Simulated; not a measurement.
# CH4 (singlet): correlated methods under varied settings at distance C1–H3 = 1.090 Å

Aim: run CH4 (singlet) at one geometry under a spread of methods and options, and see what each costs and gives.

Program: an electronic-structure code, Gaussian basis. Level of theory: the settings change from run to run. These are calculated values, not measurements.

18 further runs of the same task are left out: 13 that didn't finish, 5 set aside as unsound or not needed.

## Step 1: The geometry

The geometry derives from a PBE0/def2-TZVP stationary point (not a proven minimum). One bond is set to the value named and the two fragments are kept rigid.

5 atoms, charge 0, spin multiplicity 1.

Atoms are counted from 1 here; the program's logs count them from 0.

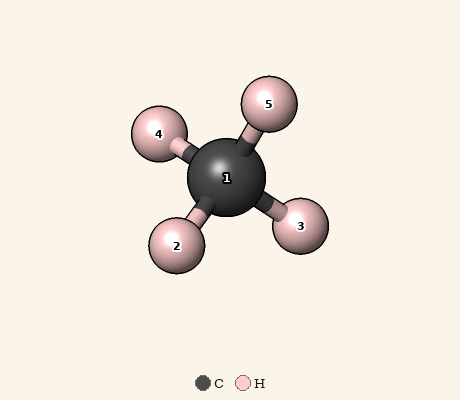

The geometry (carbon dark grey, hydrogen pink); atoms are numbered from 1 in the order of the file.

Geometry (Å):

```
C     0.0000    0.0000    0.0000
H     0.6280    0.6300    0.6292
H    -0.6316   -0.6267    0.6289
H    -0.6266    0.6282   -0.6325
H     0.6301   -0.6314   -0.6257
```

## Step 2: MRCISD+Q(4,3)/6-31G

File in.yaml:

```yaml
crystal:
  periodic: [false, false, false]
  atoms:
    - {symbol: C, position_ang: [0.000000, 0.000000, 0.000000]}
    - {symbol: H, position_ang: [0.628037, 0.630011, 0.629222]}
    - {symbol: H, position_ang: [-0.631581, -0.626732, 0.628949]}
    - {symbol: H, position_ang: [-0.626594, 0.628165, -0.632497]}
    - {symbol: H, position_ang: [0.630138, -0.631444, -0.625675]}
basis:
  gaussian: {orbitals: 6-31G}
correlation: {method: fic_mrcisd_q, electrons: outside_noble_gas, active_space: {window: {electrons: 4, orbitals: 3}, states: [{multiplicity: 1, weights: [1, 1]}, {multiplicity: 3, weights: [1]}]}}
scf: {lower_state_search: light}
```

Run with:

```
$ dft run in.yaml --threads 1 --pin off --events-out ev --progress --plain --max-ram 2393MiB
```

The program printed:

```text
Functional definition: HF
  name "HF"
  cite "Fock, Z. Phys. 61, 126 (1930) doi:10.1007/BF01340294"
  parent pbe
  exchange = exact_x
  correlation = 0
398 factors; integrals over basis functions are off by at most 3.0e-8 eV
mean field evaluation 1: about -1092.7205 eV, gradient 1.6e1 eV
mean field evaluation 2: about -1092.7151 eV, gradient 1.6e1 eV
mean field evaluation 4: about -1093.3609 eV, gradient 1.1e0 eV
mean field evaluation 8: about -1093.3644 eV, gradient 2.8e-6 eV
mean field -1093.36440287 eV, -40.1804006966 hartree, gradient 4.2e-6 eV, S^2 0.000000; 0 other end points of the search recorded, 0 dependent functions left out
reference -1093.36440287 eV, -40.1804006966 hartree; 5, 5 occupied and 12, 12 virtual orbitals, 398 factors
state -1093.24162543 eV, -40.1758887089 hartree
state -1079.47014820 eV, -39.6697962551 hartree
contracted CI cycle   1: correlation 0.00000000 eV, 0.0000000000 hartree, residual 1.47e1 eV
contracted CI cycle   2: correlation -3.01124239 eV, -0.1106611168 hartree, residual 3.15e0 eV
contracted CI cycle   3: correlation -3.17326009 eV, -0.1166151575 hartree, residual 6.95e-1 eV
contracted CI cycle   4: correlation -3.18274803 eV, -0.1169638326 hartree, residual 1.42e-1 eV
contracted CI cycle   5: correlation -3.18312831 eV, -0.1169778078 hartree, residual 3.11e-2 eV
contracted CI cycle   6: correlation -3.18314722 eV, -0.1169785028 hartree, residual 6.35e-3 eV
contracted CI cycle   7: correlation -3.18314787 eV, -0.1169785266 hartree, residual 1.14e-3 eV
state -1093.24162543 eV, -40.1758887089 hartree; corrected -1096.59629992 eV, -40.2991707225 hartree
contracted CI cycle   1: correlation 0.00000000 eV, 0.0000000000 hartree, residual 1.39e1 eV
contracted CI cycle   2: correlation -3.10282177 eV, -0.1140265968 hartree, residual 2.92e0 eV
contracted CI cycle   3: correlation -3.27322158 eV, -0.1202886745 hartree, residual 8.28e-1 eV
contracted CI cycle   4: correlation -3.29470607 eV, -0.1210782147 hartree, residual 3.50e-1 eV
contracted CI cycle   5: correlation -3.29883179 eV, -0.1212298322 hartree, residual 1.49e-1 eV
contracted CI cycle   6: correlation -3.29943406 eV, -0.1212519651 hartree, residual 4.35e-2 eV
contracted CI cycle   7: correlation -3.29948096 eV, -0.1212536890 hartree, residual 1.27e-2 eV
contracted CI cycle   8: correlation -3.29948515 eV, -0.1212538428 hartree, residual 3.81e-3 eV
contracted CI cycle   9: correlation -3.29948549 eV, -0.1212538552 hartree, residual 1.01e-3 eV
contracted CI cycle  10: correlation -3.29948551 eV, -0.1212538562 hartree, residual 2.97e-4 eV
contracted CI cycle  11: correlation -3.29948552 eV, -0.1212538563 hartree, residual 1.04e-4 eV
state -1079.47014820 eV, -39.6697962551 hartree; corrected -1083.07894689 eV, -39.8024171609 hartree
state -1081.38694464 eV, -39.7402372250 hartree
contracted CI cycle   1: correlation 0.00000000 eV, 0.0000000000 hartree, residual 1.36e1 eV
contracted CI cycle   2: correlation -2.95670495 eV, -0.1086569027 hartree, residual 2.20e0 eV
contracted CI cycle   3: correlation -3.06383519 eV, -0.1125938664 hartree, residual 5.22e-1 eV
contracted CI cycle   4: correlation -3.07302340 eV, -0.1129315271 hartree, residual 2.22e-1 eV
contracted CI cycle   5: correlation -3.07509484 eV, -0.1130076510 hartree, residual 1.04e-1 eV
contracted CI cycle   6: correlation -3.07535672 eV, -0.1130172748 hartree, residual 2.83e-2 eV
contracted CI cycle   7: correlation -3.07537633 eV, -0.1130179955 hartree, residual 7.54e-3 eV
contracted CI cycle   8: correlation -3.07537770 eV, -0.1130180460 hartree, residual 1.83e-3 eV
contracted CI cycle   9: correlation -3.07537781 eV, -0.1130180501 hartree, residual 7.26e-4 eV
contracted CI cycle  10: correlation -3.07537785 eV, -0.1130180513 hartree, residual 5.60e-4 eV
state -1081.38694464 eV, -39.7402372250 hartree; corrected -1084.71007832 eV, -39.8623601354 hartree
Total energy: -1088.12844171 eV, -39.9879826729 hartree
```

Run time: 0.42 s. Hardware: 1 thread of Arm Neoverse V1, shared host.

From the report: 9 determinants; active occupations (of the averaged states) 2.00, 1.33, 0.67.

## Step 3: BCCD(T) on RHF/cc-pVDZ

File in.yaml:

```yaml
crystal:
  periodic: [false, false, false]
  atoms:
    - {symbol: C, position_ang: [0.000000, 0.000000, 0.000000]}
    - {symbol: H, position_ang: [0.628037, 0.630011, 0.629222]}
    - {symbol: H, position_ang: [-0.631581, -0.626732, 0.628949]}
    - {symbol: H, position_ang: [-0.626594, 0.628165, -0.632497]}
    - {symbol: H, position_ang: [0.630138, -0.631444, -0.625675]}
basis:
  gaussian: {orbitals: cc-pVDZ}
magnetization: {spin_polarized: false}
correlation: {method: bccd_t, electrons: outside_noble_gas, diis_vectors: 2}
```

The command is unchanged.

The program printed:

```text
Functional definition: HF
  name "HF"
  cite "Fock, Z. Phys. 61, 126 (1930) doi:10.1007/BF01340294"
  parent pbe
  exchange = exact_x
  correlation = 0
301 factors; integrals over basis functions are off by at most 8.7e-4 eV
mean field evaluation 1: about -1092.9423 eV, gradient 1.9e1 eV
mean field evaluation 2: about -1092.9422 eV, gradient 1.9e1 eV
mean field evaluation 4: about -1093.8544 eV, gradient 1.4e0 eV
mean field evaluation 8: about -1093.8626 eV, gradient 1.6e-6 eV
mean field -1093.86256563 eV, -40.1987078403 hartree, gradient 1.6e-6 eV, S^2 0.000000; 0 other end points of the search recorded, 0 dependent functions left out
1 core orbitals not correlated: weight in the atoms' cores, before any rotation towards them, 1.000 or more for the frozen orbitals, at most 0.000 for the correlated occupied ones
reference -1093.86256563 eV, -40.1987078403 hartree; 4, 4 occupied and 29, 29 virtual orbitals, 301 factors
second order -4.38670241 eV of doubles, -0.00000000 eV of singles
cycle   1  -4.86883606 eV  change   -4.8e-1 eV  update   4.1e-2
cycle   2  -5.00865630 eV  change   -1.4e-1 eV  update   1.3e-2
cycle   3  -5.02182310 eV  change   -1.3e-2 eV  update   3.4e-3
cycle   4  -5.02349128 eV  change   -1.7e-3 eV  update   9.9e-4
cycle   5  -5.02334644 eV  change    1.4e-4 eV  update   3.3e-4
cycle   6  -5.02311845 eV  change    2.3e-4 eV  update   8.7e-5
cycle   7  -5.02299633 eV  change    1.2e-4 eV  update   2.9e-5
cycle   8  -5.02298046 eV  change    1.6e-5 eV  update   7.9e-6
cycle   9  -5.02297238 eV  change    8.1e-6 eV  update   2.9e-6
cycle  10  -5.02296916 eV  change    3.2e-6 eV  update   1.2e-6
perturbative correction -0.10386202 eV, -0.0038168589 hartree
Total energy: -1098.98939681 eV, -40.3871154111 hartree
```

It took 0.27 s on 1 thread of Arm Neoverse V1, shared host.

From the report: correlation -5.1268 eV; largest double amplitude 0.03.

## Step 4: BCCD(T) on UHF/def2-SVPD

in.yaml: that of step 3 with these lines changed.

```diff
@@ -9,4 +9,5 @@
 basis:
-  gaussian: {orbitals: cc-pVDZ}
-magnetization: {spin_polarized: false}
-correlation: {method: bccd_t, electrons: outside_noble_gas, diis_vectors: 2}
+  gaussian: {orbitals: def2-SVPD}
+magnetization: {spin_polarized: true, initial_magnetization: 0}
+correlation: {method: bccd_t, electrons: valence}
+scf: {lower_state_search: full}
```

The command is unchanged.

The program printed:

```text
Functional definition: HF
  name "HF"
  cite "Fock, Z. Phys. 61, 126 (1930) doi:10.1007/BF01340294"
  parent pbe
  exchange = exact_x
  correlation = 0
518 factors; integrals over basis functions are off by at most 9.8e-4 eV
mean field evaluation 1: about -1092.1397 eV, gradient 1.3e1 eV
mean field evaluation 2: about -1092.1408 eV, gradient 1.3e1 eV
mean field evaluation 4: about -1093.0691 eV, gradient 1.0e0 eV
mean field evaluation 8: about -1093.0784 eV, gradient 1.4e-4 eV
mean field evaluation 16: about -1093.0784 eV, gradient 7.4e-7 eV
mean field -1093.07839104 eV, -40.1698899558 hartree, gradient 7.4e-7 eV, S^2 0.000000; 0 other end points of the search recorded, 0 dependent functions left out
1 core orbitals not correlated: weight in the atoms' cores, before any rotation towards them, 1.000 or more for the frozen orbitals, at most 0.000 for the correlated occupied ones
reference -1093.07839104 eV, -40.1698899558 hartree; 4, 4 occupied and 47, 47 virtual orbitals, 518 factors
second order -4.58532549 eV of doubles, -0.00000000 eV of singles
cycle   1  -5.05343216 eV  change   -4.7e-1 eV  update   4.3e-2
cycle   2  -5.19164961 eV  change   -1.4e-1 eV  update   1.3e-2
cycle   3  -5.20635630 eV  change   -1.5e-2 eV  update   3.6e-3
cycle   4  -5.20691343 eV  change   -5.6e-4 eV  update   9.6e-4
cycle   5  -5.20672955 eV  change    1.8e-4 eV  update   2.1e-4
cycle   6  -5.20676442 eV  change   -3.5e-5 eV  update   5.2e-5
cycle   7  -5.20677674 eV  change   -1.2e-5 eV  update   1.0e-5
cycle   8  -5.20677803 eV  change   -1.3e-6 eV  update   2.0e-6
perturbative correction -0.12798824 eV, -0.0047034809 hartree
Total energy: -1098.41315731 eV, -40.3659389998 hartree
```

It took 1.6 s on 1 thread of Arm Neoverse V1, shared host.

From the report: ⟨S²⟩ of the determinant 0.000 (pure singlet: 0.00); correlation -5.3348 eV; largest double amplitude 0.02.

## Step 5: HF/6-31G*

in.yaml: that of step 4 with these lines changed.

```diff
@@ -9,5 +9,6 @@
 basis:
-  gaussian: {orbitals: def2-SVPD}
-magnetization: {spin_polarized: true, initial_magnetization: 0}
-correlation: {method: bccd_t, electrons: valence}
-scf: {lower_state_search: full}
+  gaussian: {orbitals: "6-31G*"}
+magnetization: {spin_polarized: false}
+hamiltonian: {xc: hf}
+accuracy: high
+output: {forces: true, orbitals: {seedname: orbitals}}
```

The command is unchanged.

The program printed:

```text
Functional definition: HF
  name "HF"
  cite "Fock, Z. Phys. 61, 126 (1930) doi:10.1007/BF01340294"
  parent pbe
  exchange = exact_x
  correlation = 0
493 factors; integrals over basis functions are off by at most 1.8e-9 eV
mean field evaluation 1: about -1093.0307 eV, gradient 1.7e1 eV
mean field evaluation 2: about -1093.0286 eV, gradient 1.7e1 eV
mean field evaluation 4: about -1093.7580 eV, gradient 1.3e0 eV
mean field evaluation 8: about -1093.7637 eV, gradient 7.3e-8 eV
mean field -1093.76368625 eV, -40.1950740899 hartree, gradient 1.6e-8 eV, S^2 0.000000; 0 other end points of the search recorded, 0 dependent functions left out
the calculation of the forces begins
reference -1093.76368625 eV, -40.1950740899 hartree; 5, 5 occupied and 18, 18 virtual orbitals, 493 factors
Total energy: -1093.76368625 eV, -40.1950740899 hartree
Atom 0 at     0.000000     0.000000     0.000000 Å, force     0.000000    -0.000000    -0.000001 eV/Å
Atom 1 at     0.628037     0.630011     0.629222 Å, force    -0.128080    -0.128482    -0.128317 eV/Å
Atom 2 at    -0.631581    -0.626732     0.628949 Å, force     0.128802     0.127813    -0.128261 eV/Å
Atom 3 at    -0.626594     0.628165    -0.632497 Å, force     0.127779    -0.128100     0.128985 eV/Å
Atom 4 at     0.630138    -0.631444    -0.625675 Å, force    -0.128502     0.128768     0.127594 eV/Å
Dipole moment:     0.000000    -0.000000    -0.000000 e Å
```

It took 0.21 s on 1 thread of Arm Neoverse V1, shared host.

## Step 6: CCSDT on RHF/6-31G

in.yaml: that of step 5 with these lines changed.

```diff
@@ -9,6 +9,6 @@
 basis:
-  gaussian: {orbitals: "6-31G*"}
+  gaussian: {orbitals: 6-31G}
 magnetization: {spin_polarized: false}
-hamiltonian: {xc: hf}
-accuracy: high
-output: {forces: true, orbitals: {seedname: orbitals}}
+correlation: {method: ccsdt, electrons: outside_noble_gas, diis_vectors: 4}
+scf: {lower_state_search: off}
+output: {forces: true}
```

Same command.

The program printed:

```text
Functional definition: HF
  name "HF"
  cite "Fock, Z. Phys. 61, 126 (1930) doi:10.1007/BF01340294"
  parent pbe
  exchange = exact_x
  correlation = 0
these checks for a lower state are left out or cut short: starts, cluster_reference, orbital_swaps, neighbouring_geometries, increment
398 factors; integrals over basis functions are off by at most 3.0e-8 eV
mean field evaluation 1: about -1092.7205 eV, gradient 1.6e1 eV
mean field evaluation 2: about -1092.7151 eV, gradient 1.6e1 eV
mean field evaluation 4: about -1093.3609 eV, gradient 1.1e0 eV
mean field evaluation 8: about -1093.3644 eV, gradient 2.8e-6 eV
mean field -1093.36440287 eV, -40.1804006966 hartree, gradient 4.2e-6 eV, S^2 0.000000; 0 other end points of the search recorded, 0 dependent functions left out
1 core orbitals not correlated: weight in the atoms' cores, before any rotation towards them, 1.000 or more for the frozen orbitals, at most 0.000 for the correlated occupied ones
reference -1093.36440287 eV, -40.1804006966 hartree; 4, 4 occupied and 12, 12 virtual orbitals, 398 factors
second order -2.68415538 eV of doubles, -0.00000000 eV of singles
cycle   1  -3.04548679 eV  change   -3.6e-1 eV  update   4.3e-2
cycle   2  -3.23785849 eV  change   -1.9e-1 eV  update   1.6e-2
cycle   3  -3.25340191 eV  change   -1.6e-2 eV  update   3.7e-3
cycle   4  -3.25365450 eV  change   -2.5e-4 eV  update   1.1e-3
cycle   5  -3.25369669 eV  change   -4.2e-5 eV  update   2.6e-4
cycle   6  -3.25370677 eV  change   -1.0e-5 eV  update   4.4e-5
cycle   7  -3.25374643 eV  change   -4.0e-5 eV  update   1.2e-5
cycle   8  -3.25374370 eV  change    2.7e-6 eV  update   3.0e-6
cycle   9  -3.25374190 eV  change    1.8e-6 eV  update   6.0e-7
cycle  10  -3.25374097 eV  change    9.3e-7 eV  update   1.9e-7
the calculation of the forces begins
Total energy: -1096.61814385 eV, -40.2999734720 hartree
Atom 0 at     0.000000     0.000000     0.000000 Å, force    -0.000000     0.000000     0.000000 eV/Å
Atom 1 at     0.628037     0.630011     0.629222 Å, force     0.226642     0.227354     0.227074 eV/Å
Atom 2 at    -0.631581    -0.626732     0.628949 Å, force    -0.227921    -0.226171     0.226975 eV/Å
Atom 3 at    -0.626594     0.628165    -0.632497 Å, force    -0.226127     0.226694    -0.228255 eV/Å
Atom 4 at     0.630138    -0.631444    -0.625675 Å, force     0.227406    -0.227877    -0.225793 eV/Å
Dipole moment:     0.000000    -0.000000    -0.000000 e Å
Checks for a lower state left out: starts, cluster_reference, orbital_swaps, neighbouring_geometries, increment
```

Run time: 0.51 s. Hardware: 1 thread of Arm Neoverse V1, shared host.

From the report: correlation -3.2537 eV; T1 0.003; largest double amplitude 0.05.

## Step 7: CCSD(T) on RHF/6-31G

in.yaml: that of step 6 with these lines changed.

```diff
@@ -11,4 +11,4 @@
 magnetization: {spin_polarized: false}
-correlation: {method: ccsdt, electrons: outside_noble_gas, diis_vectors: 4}
-scf: {lower_state_search: off}
+correlation: {method: ccsd_t, electrons: outside_noble_gas}
+accuracy: high
 output: {forces: true}
```

Same command.

The program printed:

```text
Functional definition: HF
  name "HF"
  cite "Fock, Z. Phys. 61, 126 (1930) doi:10.1007/BF01340294"
  parent pbe
  exchange = exact_x
  correlation = 0
415 factors; integrals over basis functions are off by at most 2.3e-9 eV
mean field evaluation 1: about -1092.7205 eV, gradient 1.6e1 eV
mean field evaluation 2: about -1092.7151 eV, gradient 1.6e1 eV
mean field evaluation 4: about -1093.3609 eV, gradient 1.1e0 eV
mean field evaluation 8: about -1093.3644 eV, gradient 9.3e-8 eV
mean field evaluation 16: about -1093.3710 eV, gradient 5.2e-3 eV
mean field -1093.36440288 eV, -40.1804006968 hartree, gradient 9.2e-9 eV, S^2 0.000000; 1 other end points of the search recorded, 0 dependent functions left out
1 core orbitals not correlated: weight in the atoms' cores, before any rotation towards them, 1.000 or more for the frozen orbitals, at most 0.000 for the correlated occupied ones
reference -1093.36440288 eV, -40.1804006968 hartree; 4, 4 occupied and 12, 12 virtual orbitals, 415 factors
second order -2.68415538 eV of doubles, -0.00000000 eV of singles
cycle   1  -3.04548673 eV  change   -3.6e-1 eV  update   4.0e-2
cycle   2  -3.19256586 eV  change   -1.5e-1 eV  update   1.4e-2
cycle   3  -3.20373290 eV  change   -1.1e-2 eV  update   3.0e-3
cycle   4  -3.20432615 eV  change   -5.9e-4 eV  update   6.5e-4
cycle   5  -3.20439483 eV  change   -6.9e-5 eV  update   1.4e-4
cycle   6  -3.20442438 eV  change   -3.0e-5 eV  update   1.8e-5
cycle   7  -3.20442390 eV  change    4.9e-7 eV  update   3.4e-6
cycle   8  -3.20442331 eV  change    5.8e-7 eV  update   5.9e-7
cycle   9  -3.20442353 eV  change   -2.2e-7 eV  update   1.1e-7
cycle  10  -3.20442350 eV  change    3.5e-8 eV  update   2.1e-8
cycle  11  -3.20442349 eV  change    7.9e-9 eV  update   1.1e-8
cycle  12  -3.20442324 eV  change    2.5e-7 eV  update   5.9e-8
cycle  13  -3.20442315 eV  change    8.7e-8 eV  update   1.7e-8
cycle  14  -3.20442314 eV  change    1.2e-8 eV  update   2.5e-9
cycle  15  -3.20442314 eV  change  -3.8e-10 eV  update  5.8e-10
cycle  16  -3.20442314 eV  change  -6.2e-10 eV  update  1.4e-10
perturbative correction -0.04352719 eV, -0.0015995947 hartree
the calculation of the forces begins
Total energy: -1096.61235321 eV, -40.2997606699 hartree
Atom 0 at     0.000000     0.000000     0.000000 Å, force    -0.000000     0.000000     0.000000 eV/Å
Atom 1 at     0.628037     0.630011     0.629222 Å, force     0.224731     0.225438     0.225159 eV/Å
Atom 2 at    -0.631581    -0.626732     0.628949 Å, force    -0.225999    -0.224264     0.225062 eV/Å
Atom 3 at    -0.626594     0.628165    -0.632497 Å, force    -0.224221     0.224783    -0.226331 eV/Å
Atom 4 at     0.630138    -0.631444    -0.625675 Å, force     0.225489    -0.225956    -0.223890 eV/Å
Dipole moment:     0.000000    -0.000000    -0.000000 e Å
```

Wall time 0.33 s (1 thread of Arm Neoverse V1, shared host).

From the report: correlation -3.2480 eV; T1 0.004; largest double amplitude 0.05.

## Step 8: CCSDT(Q) on RHF/6-31G*

in.yaml: that of step 7 with these lines changed.

```diff
@@ -9,6 +9,5 @@
 basis:
-  gaussian: {orbitals: 6-31G}
+  gaussian: {orbitals: "6-31G*", point_charges: [{charge: 1.00, position_ang: [4.834, 0.253, -0.244]}]}
 magnetization: {spin_polarized: false}
-correlation: {method: ccsd_t, electrons: outside_noble_gas}
-accuracy: high
+correlation: {method: ccsdt_q, electrons: outside_noble_gas, diis_vectors: 4}
 output: {forces: true}
```

Launched as before.

The program printed:

```text
Functional definition: HF
  name "HF"
  cite "Fock, Z. Phys. 61, 126 (1930) doi:10.1007/BF01340294"
  parent pbe
  exchange = exact_x
  correlation = 0
451 factors; integrals over basis functions are off by at most 1.8e-7 eV
mean field evaluation 1: about -1093.0553 eV, gradient 1.7e1 eV
mean field evaluation 2: about -1093.0532 eV, gradient 1.7e1 eV
mean field evaluation 4: about -1093.7828 eV, gradient 1.3e0 eV
mean field evaluation 8: about -1093.7884 eV, gradient 2.4e-7 eV
mean field -1093.78841620 eV, -40.1959828990 hartree, gradient 4.0e-6 eV, S^2 0.000000; 0 other end points of the search recorded, 0 dependent functions left out
1 core orbitals not correlated: weight in the atoms' cores, before any rotation towards them, 1.000 or more for the frozen orbitals, at most 0.000 for the correlated occupied ones
reference -1093.78841620 eV, -40.1959828990 hartree; 4, 4 occupied and 18, 18 virtual orbitals, 451 factors
second order -3.74070091 eV of doubles, -0.00000000 eV of singles
cycle   1  -4.13276880 eV  change   -3.9e-1 eV  update   4.8e-2
cycle   2  -4.33376294 eV  change   -2.0e-1 eV  update   1.7e-2
cycle   3  -4.38584618 eV  change   -5.2e-2 eV  update   5.8e-3
cycle   4  -4.38413281 eV  change    1.7e-3 eV  update   1.3e-3
cycle   5  -4.38454920 eV  change   -4.2e-4 eV  update   2.8e-4
cycle   6  -4.38434751 eV  change    2.0e-4 eV  update   7.9e-5
cycle   7  -4.38445938 eV  change   -1.1e-4 eV  update   1.7e-5
cycle   8  -4.38446202 eV  change   -2.6e-6 eV  update   4.5e-6
cycle   9  -4.38446703 eV  change   -5.0e-6 eV  update   1.2e-6
cycle  10  -4.38446648 eV  change    5.5e-7 eV  update   3.2e-7
perturbative correction -0.00198176 eV, -0.0000728283 hartree
the calculation of the forces begins
mean field evaluation 16: about -1093.7884 eV, gradient 4.0e-6 eV
Total energy: -1098.17486444 eV, -40.3571818986 hartree
Atom 0 at     0.000000     0.000000     0.000000 Å, force     0.018058     0.010004    -0.010147 eV/Å
Atom 1 at     0.628037     0.630011     0.629222 Å, force     0.076273     0.177724     0.188568 eV/Å
Atom 2 at    -0.631581    -0.626732     0.628949 Å, force    -0.069678    -0.084195     0.084546 eV/Å
Atom 3 at    -0.626594     0.628165    -0.632497 Å, force    -0.081758     0.086684    -0.087256 eV/Å
Atom 4 at     0.630138    -0.631444    -0.625675 Å, force     0.076866    -0.189317    -0.176574 eV/Å
Dipole moment:    -0.072578    -0.003143     0.002991 e Å
```

It took 3.3 s on 1 thread of Arm Neoverse V1, shared host.

From the report: correlation -4.3864 eV; T1 0.006; largest double amplitude 0.04.

[end of part 1 of 2]
